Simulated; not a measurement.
# C2H4FN: single-point calculation

C2H4FN, SMILES C#N.CF, computed with RKS PBE0-D4/def2-TZVPPD.

The geometry: rigid move from PBE0-D4/def2-TZVP.

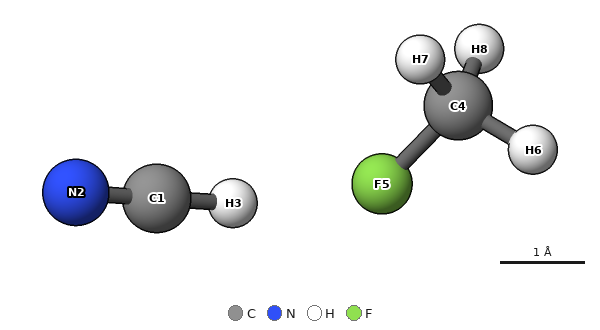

**Figure 1.** The structure as given in the input (ball-and-stick view, seen at an oblique angle; atoms are numbered from 1 in the order of the input). Bond lengths as drawn: C–F 1.39 Å, C–H 1.07 to 1.09 Å and C–N 1.15 Å.

Key numbers

- outcome: converged
- total energy: −6340.5081 eV
- mean-field energy: −6340.4496 eV
- dispersion energy: −0.0585 eV
- SCF solution under orbital rotations: stable
- HOMO: −10.04 eV
- LUMO: 0.07 eV
- hardware: 4 threads of Arm Neoverse V2, 23 GiB of memory available, shared host
- wall time: 1.4 s (CPU time 5.3 s)
- peak memory: 0.43 GiB

Input
```yaml
crystal:
  periodic: [false, false, false]
  atoms:
    - {symbol: C, position_ang: [-0.094787, 0.224268, -2.430534]}
    - {symbol: N, position_ang: [-0.263775, 0.821079, -3.394277]}
    - {symbol: H, position_ang: [0.060961, -0.324378, -1.520696]}
    - {symbol: C, position_ang: [0.045525, -0.093031, 1.420868]}
    - {symbol: F, position_ang: [0.244188, -0.923199, 0.327638]}
    - {symbol: H, position_ang: [-0.766738, -0.501791, 2.023049]}
    - {symbol: H, position_ang: [-0.214413, 0.904618, 1.062876]}
    - {symbol: H, position_ang: [0.968375, -0.057600, 2.001010]}
basis:
  gaussian: {orbitals: "def2-TZVPPD.json"}
hamiltonian: {xc: pbe0, dispersion: d4}
output: {orbitals: {seedname: orbitals}}
```

Run as:
```bash
dft run in.yaml --threads 4 --pin off --events-out ev --progress --plain --max-ram 9574MiB
```

What the program printed
```
Functional definition: PBE0
  name "PBE0"
  cite "Adamo & Barone, J. Chem. Phys. 110, 6158 (1999) doi:10.1063/1.478522"
  cite "Perdew, Burke & Ernzerhof, Phys. Rev. Lett. 77, 3865 (1996) doi:10.1103/PhysRevLett.77.3865"
  parent pbe
  parameter a = 0.25
  parameter kappa = 0.804
  parameter beta = 0.06672455060314922
  exchange = (1 - a)*pbe_x(kappa = kappa, mu = beta*pi^2/3) + a*exact_x
  correlation = pbe_c(beta = beta)
960 factors; their error is unknown
mean field evaluation 1: about -6335.4460 eV, gradient 5.0e1 eV
mean field evaluation 2: about -6330.5736 eV, gradient 6.7e1 eV
mean field evaluation 4: about -6340.4373 eV, gradient 2.3e0 eV
mean field evaluation 8: about -6340.4493 eV, gradient 5.2e-1 eV
mean field -6340.44960542 eV, -233.0072252882 hartree, gradient 3.5e-5 eV, S^2 0.000000; 0 other end points of the search recorded, 0 dependent functions left out
reference -6340.44964140 eV, -233.0072266105 hartree; 16, 16 occupied and 203, 203 virtual orbitals, 960 factors
Total energy: -6340.50811699 eV, -233.0093755488 hartree
```

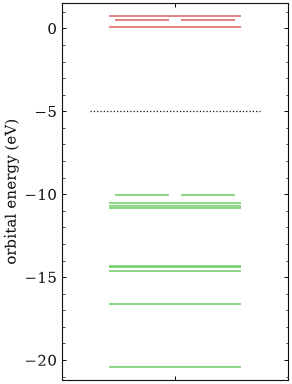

**Figure 2.** Orbital energies near the frontier; the dotted line parts filled from empty levels, and levels within 0.02 eV of each other stand side by side. Highest filled −10.04 eV, lowest empty 0.07 eV, 10.11 eV apart.
